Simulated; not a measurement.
# C (Fd-3m): V_C-V_C, q = +2, part 2 of 2

One charge state (+2) of a complex in C (Fd-3m), run in a cell of 128 host atoms with 2 C taken out.

Plane-wave PAW DFT, PBEsol; relaxation and single points of a defect supercell at fixed charge in a uniform background.

So far: The starting structure; Relaxing the atoms, PBEsol.

## Step 2: Relaxing the atoms, PBEsol (continued)

Level of this step: plane-wave PAW DFT, PBEsol; relaxation of all atoms of a defect supercell at fixed charge in a uniform background; PAW set soft_1.

Relaxation path:

```csv
step,energy less that of the first step (eV),largest force component (eV/Å)
1,0.0000,3.7543
2,-6.9100,1.9166
3,-8.5392,0.2939
4,-8.5339,0.2950
5,-8.5529,0.2437
6,-8.5571,0.0178
7,-8.5571,0.0179
```

Relaxation step 4 was tried and not accepted.

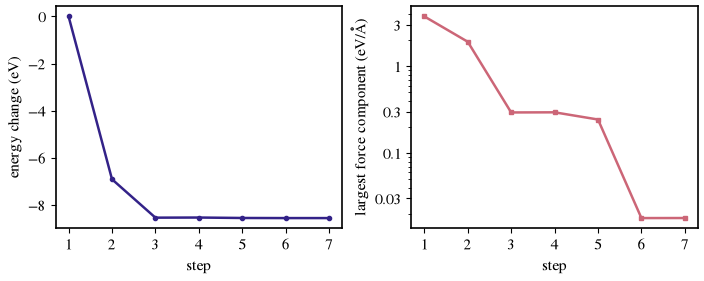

Energy and largest force along the relaxation.

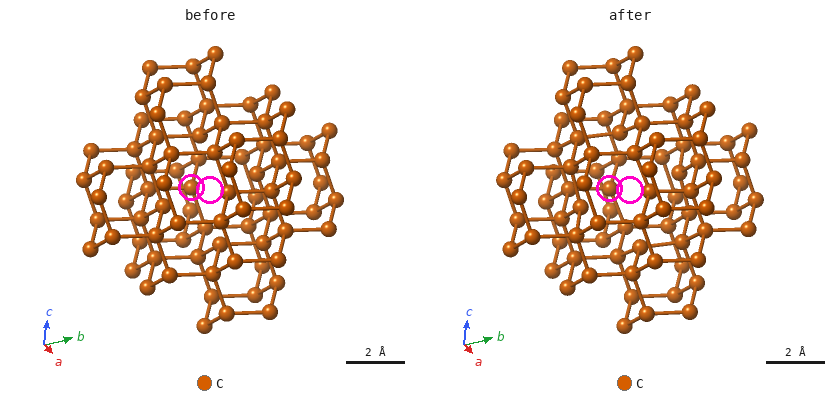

Before and after: the atoms that start within 5 Å of the centre. C53, which moves most, is ringed if it is among them. A ring with no atom in it marks the empty centre.

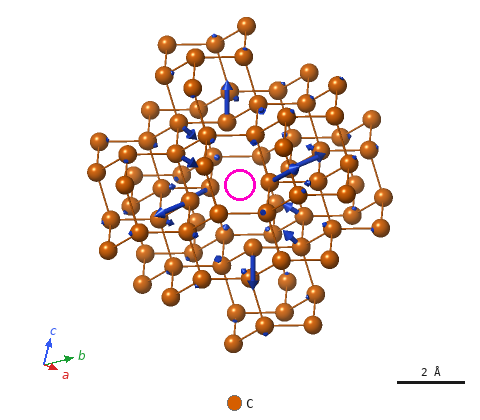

Displacements in the relaxation from the typed sites near the centre, exaggerated, the mean shift taken out; the longest in the cell stands for 0.12 Å. A ring marks the centre wherever it is empty.

The atoms that moved most (Å, from the sites as typed, ahead of the random displacement, the mean shift of all atoms taken out):

```csv
atom,dx,dy,dz,length
C53,-0.066,-0.072,-0.070,0.120
C84,0.066,0.071,0.070,0.120
C83,-0.079,-0.034,0.046,0.098
C54,0.079,0.034,-0.046,0.097
C77,-0.078,0.046,-0.033,0.097
C60,0.078,-0.046,0.032,0.096
C48,-0.005,-0.042,0.036,0.056
C59,-0.005,0.036,-0.043,0.056
```

The largest force component ends at 0.0179 eV/Å, within the tolerance of 0.02 eV/Å. The energy fell by 8.56 eV, counted from the randomly displaced start.

The atoms nearest to the centre after the run:

```csv
atom,distance (Å)
C60,2.029
C77,2.030
C83,2.030
C54,2.031
C53,2.045
C84,2.054
C59,2.574
C48,2.576
C89,2.576
C78,2.577
C46,2.605
C52,2.606
C76,2.608
C82,2.608
C91,2.613
C61,2.613
```

## Step 3: Levels and charges at this geometry

Defect states can disperse in a cell of this size, so the energy is taken again at a 2×2×2 shifted mesh, on the relaxed structure. This run also reports how far each state near the gap is spread, and the spin density at the nuclei.

The sampling is now a 2×2×2 shifted mesh.

Contents of qp2_M2.point/input.yaml:

```yaml
crystal:
  checkpoint: "../qp2_M2.relax.run"
  host: checkpoint
total_charge: 2
basis:
  ecutwfc: 420
  xc_grid: 2
hamiltonian:
  xc: pbesol
  pseudopotentials: { kind: paw, paw: { folder: soft_1 }, xc_functional: pbe }
kpoints:
  mp_grid: { grid: [2, 2, 2], shift: [0.5, 0.5, 0.5] }
magnetization:
  spin_polarized: true
  initial_magnetization: 2
  spin_locking: { lock_magnetization: hard }
scf:
  occupations: { method: fermi_dirac, width: 0.01 }
  max_iter: 80
output:
  forces: true
  eigenvalues: true
  charged_corrections:
    epsilon: 5.87
    static_epsilon: 5.87
    defect_position: [0.40625, 0.53125, 0.53125]
  eigenstates: { localisation: true }
  populations: true
  efg: {}
  band_densities: [{ bands: [v1, v1] }, { bands: [c1, c1] }]
  write_density: true
  write_potential: true
  volumetric_format: npy
checkpoint:
  read: "../qp2_M2.relax.run"
  write: "../qp2_M2.point.run"
  compress: false
  write_wavefunctions: false
  write_every: 100000
```

The run is started by

```bash
> dft run input.yaml --threads 4 --pin off --max-ram 15073MiB --backend cpu --events-out ev --progress --plain --runs-dir out
```

Numbers of over 12 decimals in the logs are rounded to 6 here.

The log of the run:

```text
[...]
crystal.checkpoint: the structure is that of <dir>, a `relax` run, at its step 7: its result, under pbesol at a charge of 2 e; 126 atoms read, 0 with a starting moment; crystal.structure_sha256 for this input is
[...]
Crystal: 126 atoms, lattice volume = 718.100 Å³
Basis set: ecut = 420 eV, 14163 PW (Γ), exchange–correlation on 144×144×144 points (8 copies of the dense FFT grid, shifted against one another)
Bands: 378, of which v1, the nominal top of the filled ones, is band 251 counted from 1 (250 counted from 0)
Symmetry: 1 space group operations
[...]
k-points: 4 of 8 (time reversal used)
[...]
Starting moments: Σ|m| = 2 μB on 126 of 126 sites; this step starts from the density that it was given
[...]
SCF iter  12: F=-31097.891927 eV  HF=-31097.891927 eV  |F-HF|=2.58e-10  |Δ(HF+E_count)|=  5.24e-10  Δρ=2.30e-7 (↑2.30e-7 ↓1.91e-7)  dr2=6.28e-10  dr2_m=1.72e-10  M=2.000 μB ∫|m|=2.051 μB  ethr=2.17e-12  ⟨swp⟩=6.9  Hψ=12886  notcnv=0
SCF 1 converged in 12 iterations: F = -31097.891927 eV  dr2 = 6.28e-10
[...]
SCF converged after 12 iterations
Stability checked in part: among states of this total moment the steps that led to this state did not find it unstable. No probe was made; neither looks for a lower state of another moment (fixed_total_moment; see scf.lower_state_search)
Magnetization: 2.0000 μB (252.0000 up, 250.0000 down)
Absolute magnetization: 2.0529 μB (∫|ρ↑−ρ↓|, with the PAW one-centre terms)
[...]
Per-site moments (μB) at R_I (Å): [(0.0046329, 0.633581), (0.0041126, 0.633581), (0.00381468, 0.633885), [... 123 left out ...]
Free energy (F): -31097.891927 eV
[...]
Internal energy: -31097.890458 eV  (E = F + TS)
E sigma→0 (E₀):  -31097.891193 eV
Entropy (-TS):   -0.001469 eV (-0.012 meV/atom)
Fermi energy:    13.281059 (↑ 13.844251, ↓ 12.709593) eV
[...]
--- Forces (eV/Å), atoms counted from 1 ---
  atom   1  C      0.08333187    -0.11609132    -0.12059256
  atom   2  C     -0.08493579     0.10656701     0.11194253
  [... 45 atoms left out ...]
  atom  48  C     -0.12197663     0.19443520     0.00274582
  [... 4 atoms left out ...]
  atom  53  C      0.02744494    -0.11720411    -0.13758638
  atom  54  C      0.02255415     0.19974867    -0.30365100
  [... 4 atoms left out ...]
  atom  59  C     -0.11927629     0.00766422     0.18618634
  atom  60  C      0.02171801    -0.29882926     0.21535125
  [... 16 atoms left out ...]
  atom  77  C     -0.02041142     0.29859633    -0.21512260
  atom  78  C      0.12175578    -0.02057694    -0.17418526
  [... 4 atoms left out ...]
  atom  83  C     -0.01403205    -0.19781864     0.29570106
  atom  84  C     -0.02356643     0.11903785     0.14037167
  [... 4 atoms left out ...]
  atom  89  C      0.11750092    -0.18951067    -0.00362608
  [... 37 atoms left out ...]
  max |Σ_I F_I| component: 1.41e-6 eV/Å
--- PAW observables at the nuclei: V_zz in 10²¹ V/m², potentials from the cell's mean, atoms counted from 1 ---
  [... 94 lines on atoms farther from the defect left out ...]
  atom  48  C  V_zz =    +0.713633   η = 0.4201   by run symmetry: allowed
            electrostatic potential = -418.620029 V   contact ρ = 860.121009 e/Å³   contact ρ_s (e/Å³): all electrons +0.005221, valence +0.009974
  [... 8 lines on atoms farther from the defect left out ...]
  atom  53  C  V_zz =    +2.592667   η = 0.0024   by run symmetry: allowed
[...]
atom  54  C  V_zz =    +3.158105   η = 0.0695   by run symmetry: allowed
[...]
atom  59  C  V_zz =    +0.712377   η = 0.4261   by run symmetry: allowed
[...]
atom  60  C  V_zz =    +3.161226   η = 0.0712   by run symmetry: allowed
[...]
atom  77  C  V_zz =    +3.161356   η = 0.0714   by run symmetry: allowed
[...]
atom  78  C  V_zz =    +0.707843   η = 0.4287   by run symmetry: allowed
[...]
atom  83  C  V_zz =    +3.162226   η = 0.0697   by run symmetry: allowed
[...]
atom  84  C  V_zz =    +2.594229   η = 0.0027   by run symmetry: allowed
[...]
atom  89  C  V_zz =    +0.713945   η = 0.4199   by run symmetry: allowed
[...]
--- Charged-cell corrections in eV (Makov–Payne, q = +2.000 e, ε = 5.870) ---
[...]
E_corr1          = +1.582420  (monopole, q²α_M/2εL)
[...]
--- Band table (eV; the first three rows and the last of 8) ---
[...]
[... further k-points left out ...]
--- Löwdin populations: 126 sites ---
  site symbol       q [e]    m [muB]
     0      C      3.9735     0.0071
     1      C      3.9739     0.0062
  [... 45 atoms left out ...]
    47      C      3.9649     0.0026
  [... 4 atoms left out ...]
    52      C      3.9684     0.3080
    53      C      3.9573     0.1411
  [... 4 atoms left out ...]
    58      C      3.9649     0.0028
    59      C      3.9574     0.1381
  [... 16 atoms left out ...]
    76      C      3.9573     0.1385
    77      C      3.9649     0.0028
  [... 4 atoms left out ...]
    82      C      3.9570     0.1412
    83      C      3.9685     0.3071
  [... 4 atoms left out ...]
    88      C      3.9649     0.0026
  [... 37 atoms left out ...]
  spilling = 0.003485 (of n_electrons = 502.000000)
--- Band densities, each state counted as filled ---
  window                                       electrons  max residual (eV)  cut levels
  bands: [v1, v1]                    1.000000 + 1.000000             1.3e-4           0
  bands: [c1, c1]                    1.000000 + 1.000000             3.7e-4           0
```

Wall time 5.6 min (4 threads of Arm Neoverse V2, shared host); peak memory 5.4 GiB.

Under PBEsol at a 2×2×2 shifted mesh the largest force component on this structure is 0.30 eV/Å, so it isn't at rest in these settings.

States next to the filling edge at the first k-point, on the run's own zero (eigenstates.tsv). The participation number counts the atoms that a state is spread over, of 126; bands count from 0.

```csv
spin,band,energy (eV),occupation,participation,largest share on,share
down,244,11.674,1.00,63.4,C54,0.04
down,245,11.812,1.00,109.7,C2,0.02
down,246,11.904,1.00,86.9,C77,0.03
down,247,12.165,1.00,84.3,C84,0.04
down,248,12.299,1.00,46.2,C77,0.06
down,249,12.671,0.98,107.2,C77,0.01
down,250,13.003,0.00,120.9,C84,0.01
down,251,14.273,0.00,9.6,C53,0.22
down,252,14.299,0.00,11.7,C77,0.15
down,253,14.942,0.00,10.0,C53,0.21
down,254,15.150,0.00,11.1,C54,0.15
up,246,11.788,1.00,108.8,C2,0.02
up,247,12.019,1.00,81.6,C84,0.05
up,248,12.202,1.00,103.5,C83,0.02
up,249,12.633,1.00,104.4,C60,0.02
up,250,12.956,1.00,118.7,C84,0.02
up,251,13.733,1.00,11.5,C53,0.19
up,252,14.008,0.00,12.1,C77,0.14
up,253,14.396,0.00,11.5,C84,0.19
up,254,14.848,0.00,11.7,C60,0.14
up,255,17.822,0.00,102.3,C76,0.01
up,256,17.864,0.00,121.5,C43,0.01
```

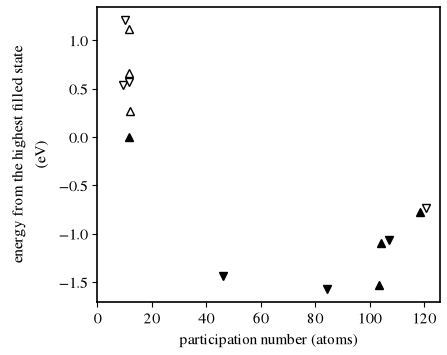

States next to the filling edge at the first k-point: energy against spread. Filled marks are occupied, open marks empty; triangles up and down are the spins.

Under PBEsol at the first k-point of a 2×2×2 shifted mesh, the highest filled state is spin up, spread over 11 of 126 atoms, and the lowest empty one, 0.73 eV below it, is spin down, spread over 121 of 126 atoms.

Valence electrons by atom (Löwdin), nearest atoms first, with the excess over far atoms of the same element, which can also hold differences between inequivalent host sites (the log counts sites from 0):

```csv
atom,distance from the centre (Å),electrons,excess
C60,2.03,3.957,-0.015
C77,2.03,3.957,-0.015
C83,2.03,3.957,-0.016
C54,2.03,3.957,-0.015
C53,2.04,3.968,-0.004
C84,2.05,3.969,-0.004
C59,2.57,3.965,-0.008
C48,2.58,3.965,-0.008
```

The largest moments in the atoms' spheres: C53 0.13, C84 0.13, C83 0.06, C54 0.06, C77 0.06, C60 0.06 μB.

Contact couplings A = (2/3) μ0 ge μB gN μN ρs / (2S h), for each element's most abundant magnetic isotope:

```csv
atom,isotope,distance from the centre (Å),contact spin density (e/Å³),A (MHz)
C53,13C,2.04,0.510,42.5
C84,13C,2.05,0.510,42.4
C54,13C,2.03,0.266,22.1
C83,13C,2.03,0.265,22.1
C77,13C,2.03,0.262,21.8
C60,13C,2.03,0.261,21.8
C21,13C,4.42,0.0871,7.3
C116,13C,4.43,0.0868,7.2
C51,13C,4.05,0.0778,6.5
C45,13C,4.05,0.0776,6.5
```

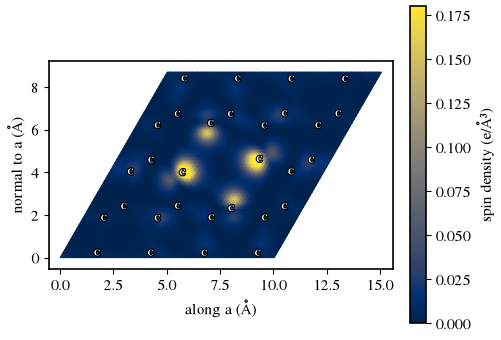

Spin density in the ac plane at fractional y = 0.531, through the centre, with atoms of C within 0.45 Å of it.

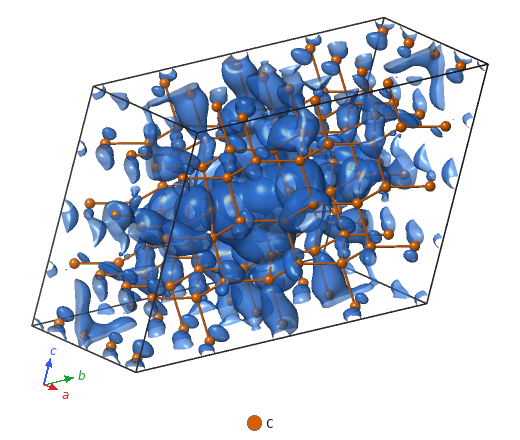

Surface of spin density = 0.0045 e/Å³, which holds about 70 % of the integral of its size. Bonds to atoms that aren't drawn are left out.

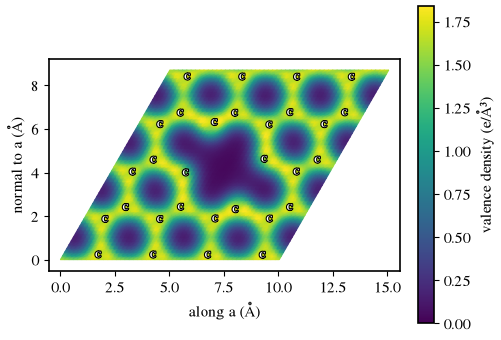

Valence density in the ac plane at fractional y = 0.531, through the centre, with atoms of C within 0.45 Å of it. It is the smooth field of the valence electrons, not physical close to the nuclei.

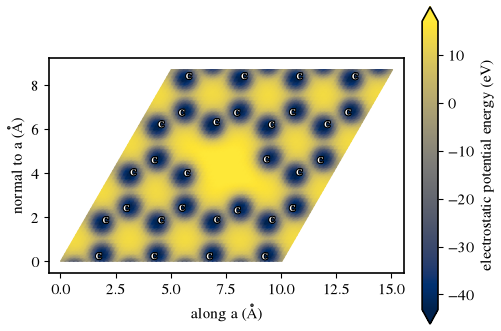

Electrostatic potential energy in the ac plane at fractional y = 0.531, through the centre, with atoms of C within 0.45 Å of it. With pseudopotentials it is smooth inside the atoms' cores, unlike the true potential.

From the caveats of place-levels on the PBEsol run of this state at a 2×2×2 shifted mesh, each cut to its opening words:

- charge +2 (2 μB): it parts from the run at its places by a charge that spreads by about 2 Å along one vector (1.4 Å or more is wide), by its potential at epsilon 5.87, taken for [...]
- charge +2 (2 μB): its moments are held at its close (magnetization.spin_locking), by a field of 0.567 eV a Bohr magneton, and its energy and levels are of the state that this [...]

## Step 4: What came out

```
charge                                                                 : +2
total moment                                                           : 2.00 μB, locked in the input
energy over the lowest state of this charge, uncorrected               : 1.08 eV
energy gained in the first finished relaxation of this state as set up : 8.56 eV, from the randomly displaced start
largest displacement from the ideal sites                              : 0.12 Å
atoms nearest to the centre                                            : C 2.03, C 2.03, C 2.03, C 2.03, C 2.04, C 2.05 Å
highest filled state at the first k-point                              : spin up, spread over 11 of 126 atoms
lowest empty state at the first k-point                                : 0.73 eV below it, spin down, spread over 121 of 126 atoms
```

What this shows: At charge +2 the cell relaxes by 8.56 eV from its start (a figure that depends in part on that start) in its first finished relaxation; after the last one (PBEsol) atoms stand up to 0.12 Å from the ideal sites; at the first k-point the highest filled state is spread over 11 of 126 atoms and the lowest empty one lies 0.73 eV below it. place-levels (PBEsol) holds charge +2 at 0 μB (lowest) and 2 μB (0.96 eV over the lowest), and puts (+2/+1) at 0.00 eV (with band filling) above the valence top, with a gap of 4.02 eV. Another run of this charge, with another spin or start, lies 1.08 eV lower under PBEsol at a 2×2×2 shifted mesh, so this is not the ground state. The energy fell by 8.557 eV from the randomly displaced start; against the sites as typed, C53 ends farthest off, by 0.12 Å, once the mean shift is taken out. Under PBEsol the spin or a carrier reads as spread out; as far as it is, those hyperfine couplings shrink as the cell grows and aren't those of a centre alone. Keep in mind: PBEsol makes the gap too small and tends to spread out bound carriers; force components of up to 0.30 eV/Å remain in a run at the final settings.

[Logs are printed without paths, hosts, clocks, repeated set-up lines and the standing remarks that a program may print on its own settings, such as how far it seeks lower states.]

[Hosts, paths, dates, database ids (printed as entryN), source tags and the programs' standing remarks are cut or masked in the printed files.]

[A defect's name tells the site on which it was built; relaxed atoms can leave that site.]

[For some hosts the program warned that the k-mesh of the response run may be too coarse for force constants and the static dielectric constant; such warnings are not shown here.]
